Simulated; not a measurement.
Single-point calculation of SrHfO3

The run: single-point calculation of SrHfO3 (I4/mcm, 10 atoms in the cell). Method and program: DFT PBE, scalar-relativistic, plane waves, PAW, no spin polarisation.

The structure derives from a Materials Project entry. It belongs to a series of runs on one base structure; here: band edges sought over the zone. Figures and captions count atoms from 1; the log counts them from 0 in places.

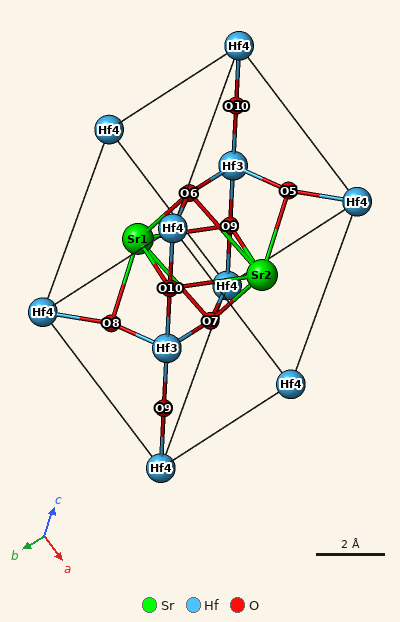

Fig. 1: The structure (ball-and-stick view of the cell of the calculation, seen at an oblique angle; atoms are numbered from 1 in the order of the input). An atom can appear more than once, as a periodic image.

Input file:
```yaml
crystal:
  lattice:
    - [-2.8941739025, 2.8941739025, 4.1749544358]
    - [2.8941739025, -2.8941739025, 4.1749544358]
    - [2.8941739025, 2.8941739025, -4.1749544358]
  atoms:
    - { symbol: Sr, position: [0.25, 0.75, 0.5] }
    - { symbol: Sr, position: [0.75, 0.25, 0.5] }
    - { symbol: Hf, position: [0.5, 0.5, 0.0] }
    - { symbol: Hf, position: [0.0, 0.0, 0.0] }
    - { symbol: O, position: [0.6952527839, 0.1952527839, 0.8905055678] }
    - { symbol: O, position: [0.1952527839, 0.3047472161, 0.5] }
    - { symbol: O, position: [0.8047472161, 0.6952527839, 0.5] }
    - { symbol: O, position: [0.3047472161, 0.8047472161, 0.1094944322] }
    - { symbol: O, position: [0.75, 0.75, 0.0] }
    - { symbol: O, position: [0.25, 0.25, 0.0] }
basis:
  ecutwfc: 420
  xc_grid: 2
kpoints:
  mp_grid: { grid: [6, 6, 6] }
  band_path: { path: [VBM, CBM], npoints: 2 }
hamiltonian:
  xc: pbe
scf:
  occupations: { method: gaussian, width: 0.02 }
output:
  forces: true
  stress: true
  eigenvalues: true
```

Run on 8 threads of AMD EPYC (Zen 3), 189 GiB of memory available, shared host.

Command:
```bash
dft run input.yaml --threads 8 --pin off --max-ram 16384MiB --backend cpu --events-out ev --progress --plain --runs-dir out
```

What the program printed:
```
Engine: dft, x86_64-unknown-linux-gnu
Pseudopotentials: kind: paw
Pseudopotential: Sr, paw, valence charge 10, recommended cutoff 420 eV (normal), Sr.paw
Pseudopotential: Hf, paw, valence charge 26, recommended cutoff 420 eV (normal), Hf.paw
Pseudopotential: O, paw, valence charge 6, recommended cutoff 420 eV (normal), O.paw
Functional definition: PBE
  parameter kappa = 0.804
  parameter beta = 0.06672455060314922
  exchange = pbe_x(kappa = kappa, mu = beta*pi^2/3)
  correlation = pbe_c(beta = beta)
Crystal: 10 atoms, lattice volume = 139.882 Å³
Basis set: ecut = 420 eV, 2733 PW (Γ), exchange–correlation on 80×80×80 points (8 copies of the dense FFT grid, shifted against one another)
Bands: 65, of which v1, the nominal top of the filled ones, is band 54 counted from 1 (53 counted from 0)
Symmetry: 16 space group operations
Space group: I4/mcm (ITA 140), of the structure as read, at distance tolerance 5.2e-5 Å
k-points: 30 of 216
Non-local potential: Sr, projectors of the file, l = 0: 3, l = 1: 2, l = 2: 2
Non-local potential: Hf, projectors of the file, l = 0: 3, l = 1: 2, l = 2: 2, l = 3: 3
Non-local potential: O, projectors of the file, l = 0: 2, l = 1: 2, l = 2: 1
PAW form: soft (Blöchl's): semilocal exchange-correlation on the pseudo side does not see the compensation charge
PAW one-centre angular grid: Sr, 110 points (default); XC on 64 Gauss nodes
PAW one-centre angular grid: Hf, 590 points (default); XC on 64 Gauss nodes
PAW one-centre angular grid: O, 110 points (default); XC on 64 Gauss nodes
Initial density: superposition of atomic densities (neutral atoms: chi_scale 0, normalization atom), corrected by the library's trained network
Initial wavefunctions: pseudopotential atomic-orbital guess
Functional: x = pbe(κ = 0.804, μ = 0.2195149727645171), c = pbe(β = 0.06672455060314922)
SCF iter   1: F=—  HF=-41954.194512 eV  |F-HF|=—  |Δ(HF+E_count)|=         —  Δρ=1.13e-3  dr2=1.16e-3  ethr=1.77e-3  ⟨swp⟩=8.8  Hψ=8387  notcnv=0  defer=9
preconditioner: auto → Resta (q_TF=auto, 2.613 Å⁻¹)  ε∞=4.4  [insulator: Δε(μ)=4.105 eV  Ē_g=16.978 eV  σ=0.020 eV  W_gap=1.00  n_scr=50 (ndim 8)  ℏωp=31.4 eV  f_vac=0.015  D(μ)=0.00/eV (n_scr^D=0)  ε∞_Penn≈4.4]
SCF iter   2: F=—  HF=-41954.205069 eV  |F-HF|=—  |Δ(HF+E_count)|=   1.06e-2  Δρ=8.55e-4  dr2=8.44e-4  ethr=1.08e-6  ⟨swp⟩=3.4  Hψ=5357  notcnv=0  defer=99
SCF iter   3: F=—  HF=-41954.205154 eV  |F-HF|=—  |Δ(HF+E_count)|=   8.52e-5  Δρ=3.37e-4  dr2=9.76e-5  ethr=7.81e-7  ⟨swp⟩=2.0  Hψ=3106  notcnv=0  defer=99
SCF iter   4: F=—  HF=-41954.205280 eV  |F-HF|=—  |Δ(HF+E_count)|=   1.26e-4  Δρ=1.62e-4  dr2=2.99e-5  ethr=9.04e-8  ⟨swp⟩=3.0  Hψ=3405  notcnv=0  defer=99
SCF iter   5: F=—  HF=-41954.205302 eV  |F-HF|=—  |Δ(HF+E_count)|=   2.27e-5  Δρ=4.23e-5  dr2=2.25e-6  ethr=2.77e-8  ⟨swp⟩=2.0  Hψ=3432  notcnv=0  defer=99
SCF iter   6: F=—  HF=-41954.205300 eV  |F-HF|=—  |Δ(HF+E_count)|=   1.82e-6  Δρ=1.84e-5  dr2=3.88e-7  ethr=2.08e-9  ⟨swp⟩=2.1  Hψ=3416  notcnv=0  defer=99
SCF iter   7: F=-41954.205301 eV  HF=-41954.205301 eV  |F-HF|=1.71e-9  |Δ(HF+E_count)|=   2.59e-7  Δρ=4.86e-6  dr2=3.12e-8  ethr=9.26e-11  ⟨swp⟩=11.7  Hψ=9166  notcnv=0
SCF 1 converged in 7 iterations: F = -41954.205301 eV  dr2 = 3.12e-8
  greatest PAW one-centre occupation: 0.999 electrons in one spin orbital (limit 2), on the Hf atom at site 3 (counted from 0), in its partial waves of l = 0
```

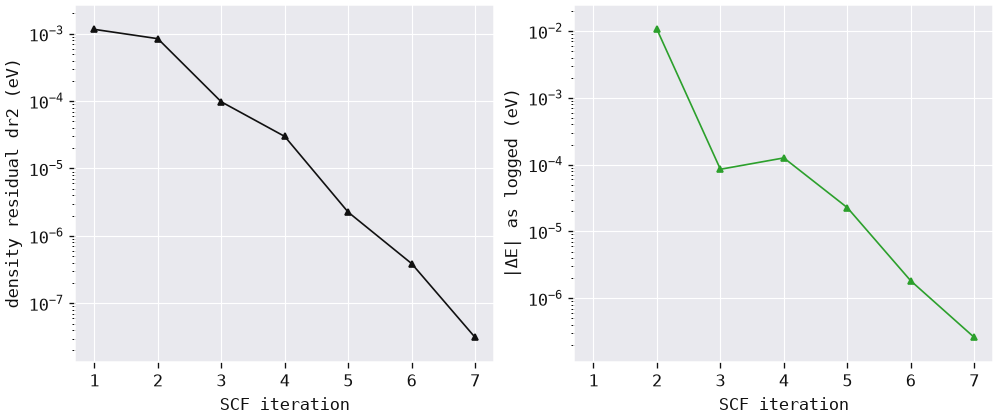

Fig. 2: Convergence of the self-consistent field: density residual dr2 and size of the energy change against the SCF iteration. The residual falls at every step.

```
NSCF: frozen V_eff on 30 k-points
NSCF: frozen V_eff on 30 k-points
NSCF: frozen V_eff on 30 k-points
NSCF: frozen V_eff on 23 k-points
NSCF: frozen V_eff on 6 k-points
NSCF: frozen V_eff on 13 k-points
NSCF: frozen V_eff on 6 k-points
NSCF: frozen V_eff on 9 k-points
NSCF: frozen V_eff on 3 k-points
NSCF: frozen V_eff on 6 k-points
NSCF: frozen V_eff on 3 k-points
NSCF: frozen V_eff on 3 k-points
SCF converged after 7 iterations
Free energy (F): -41954.205301 eV
Harris-Foulkes:  -41954.205301 eV  (|F-HF|=1.71e-9)
Internal energy: -41954.205301 eV  (E = F + TS)
E sigma→0 (E₀):  -41954.205301 eV
Fermi energy:    12.670115 eV
--- Per-component energies (eV) ---
  E_band       = -262.912674
  E_kinetic    = 2385.666906
  E_local      = -16302.435794  (includes V_loc(G=0)·N_el)
  E_nonlocal   = -1793.951139
  E_hartree    = 7161.309440
  E_xc         = -1393.251781
  E_vxc        = -1426.319252  (∫ρ·V_xc dr)
  E_paw        = -20193.046031  (= ΣΔE_a)
  E_vpaw       = 2551.490595  (= ΣTr[D̂ρ^β])
  E_aug_tail   = 0.014843  (compensation charges beyond the density's cutoff)
  E_ewald      = -11818.511745
  E_smearing   = -0.000000  (= −TS)
  E_closure    = -0.000000  (closes the sum)
  Σ components = -41954.205301   (vs F -41954.205301, Δ=0.00e0)
--- Forces (eV/Å), atoms counted from 1 ---
  atom   1  Sr     0.00000000     0.00000000     0.00000000
  atom   2  Sr     0.00000000     0.00000000     0.00000000
  atom   3  Hf    -0.00000000     0.00000000    -0.00000000
  atom   4  Hf     0.00000000    -0.00000000    -0.00000000
  atom   5  O      0.00003965     0.00003965    -0.00000000
  atom   6  O     -0.00003965     0.00003965     0.00000000
  atom   7  O      0.00003965    -0.00003965     0.00000000
  atom   8  O     -0.00003965    -0.00003965     0.00000000
  atom   9  O      0.00000000     0.00000000     0.00000000
  atom  10  O      0.00000000     0.00000000     0.00000000
  max |Σ_I F_I| component: 1.95e-18 eV/Å
--- Stress (GPa, compression-positive) ---
        0.014492       0.000000      -0.000000
        0.000000       0.014492      -0.000000
       -0.000000      -0.000000       0.011765
  P = ⅓ Tr σ = 0.0136 GPa (0.136 kbar)
--- Band table (eV; the first three rows and the last of 30) ---
  k-point 0: bands = ["-49.1317", "-49.1297", "-21.9997", "-21.9688", "-18.0508", "-18.0245", "-18.0245", "-17.9329", "-17.8994", "-17.8994", "-6.0165", "-5.7181", "-5.4183", "-4.8289", "-4.8289", "-4.7729", "-4.2026", "-4.2026", "-3.9592", "-3.8212", "-3.8212", "-3.6306", "0.9951", "1.0020", "1.0020", "1.0272", "1.0299", "1.0304", "1.0315", "1.0315", "1.0462", "1.0463", "1.0463", "1.1151", "1.1165", "1.1165", "6.5189", "7.1224", "7.1324", "7.5510", "7.5828", "7.5828", "8.8643", "8.9121", "8.9121", "9.7410", "9.9347", "9.9347", "10.1279", "10.5042", "10.5444", "10.5444", "10.5777", "10.5777", "14.7285", "14.7285", "15.0707", "15.5334", "15.9709", "17.2934", "17.4333", "17.4333", "17.5418", "17.7286", "18.2775"]
  k-point 1: bands = ["-49.1315", "-49.1299", "-21.9974", "-21.9712", "-18.0523", "-18.0261", "-17.9917", "-17.9327", "-17.9317", "-17.8982", "-6.0406", "-5.6406", "-5.3704", "-5.0180", "-4.9178", "-4.8780", "-4.1496", "-4.0329", "-3.9541", "-3.8550", "-3.7675", "-3.5169", "0.9958", "1.0026", "1.0195", "1.0280", "1.0296", "1.0312", "1.0323", "1.0335", "1.0441", "1.0441", "1.0464", "1.0816", "1.1148", "1.1160", "6.5803", "7.1050", "7.3966", "7.6632", "7.7296", "7.7347", "8.4578", "8.8294", "8.9022", "9.4853", "9.5171", "9.7672", "9.9499", "10.3457", "10.3493", "10.4120", "10.4510", "10.5923", "14.8042", "15.2255", "15.5483", "16.0994", "16.3442", "17.2773", "17.3915", "17.6045", "17.8136", "18.2351", "18.2609"]
  k-point 2: bands = ["-49.1312", "-49.1303", "-21.9929", "-21.9760", "-18.0552", "-18.0294", "-17.9980", "-17.9294", "-17.9249", "-17.8958", "-6.1549", "-5.4954", "-5.3995", "-5.2734", "-5.1040", "-4.8477", "-4.0409", "-3.9438", "-3.8892", "-3.7968", "-3.6506", "-3.3291", "0.9970", "1.0034", "1.0277", "1.0291", "1.0293", "1.0293", "1.0368", "1.0397", "1.0398", "1.0400", "1.0476", "1.0667", "1.1144", "1.1154", "6.5623", "7.0360", "7.0661", "7.3676", "8.1186", "8.3186", "8.7043", "8.7737", "8.9898", "9.1211", "9.1482", "9.2186", "9.4020", "9.8544", "10.1102", "10.3138", "10.3437", "10.6117", "14.9807", "16.2010", "16.3688", "16.8232", "17.1442", "17.2419", "17.6126", "17.9605", "18.2441", "18.4156", "18.4647"]
  k-point 29: bands = ["-49.1312", "-49.1302", "-21.9907", "-21.9785", "-18.0562", "-18.0297", "-18.0297", "-17.9238", "-17.8953", "-17.8953", "-6.3075", "-5.6561", "-5.3343", "-5.1046", "-5.1046", "-4.7943", "-4.0179", "-4.0179", "-3.9068", "-3.6370", "-3.6370", "-3.3252", "1.0030", "1.0050", "1.0050", "1.0288", "1.0292", "1.0300", "1.0354", "1.0354", "1.0420", "1.0420", "1.0465", "1.0977", "1.1166", "1.1166", "6.7485", "6.8141", "6.9001", "7.1414", "8.4057", "8.4057", "8.7409", "8.8345", "8.8345", "8.9170", "8.9170", "9.4536", "9.5868", "9.5868", "9.7553", "10.4624", "10.5061", "10.5061", "15.4324", "16.5154", "16.5154", "17.0766", "17.1284", "17.2344", "17.5795", "17.5795", "17.7751", "18.3820", "18.4949"]
```

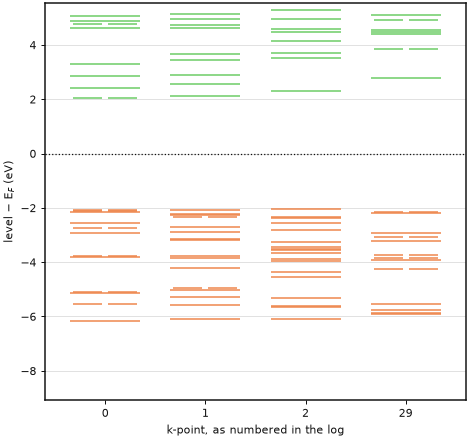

Fig. 3: Kohn–Sham levels near the Fermi level (dotted) at the few k-points that the log prints; levels within 0.02 eV of each other stand side by side. Among these points the highest filled and lowest empty levels are 4.12 eV apart, which is the gap on the mesh.

Results in brief:

- outcome: converged
- space group (tolerance 0.01 Å): I4/mcm (140)
- electrons treated: 108
- free energy: −41954.2053 eV
- Fermi energy: 12.670 eV
- gap on the k-point mesh: 4.12 eV
- gap on the band path: 4.12 eV
- pressure: 0.01 GPa
- largest force (length of the vector): under 0.001 eV/Å
- wall time: 22 s (CPU time 2.1 min)
- peak memory: 0.83 GiB

Remarks:

Spin–orbit coupling is left out, which matters for Hf.
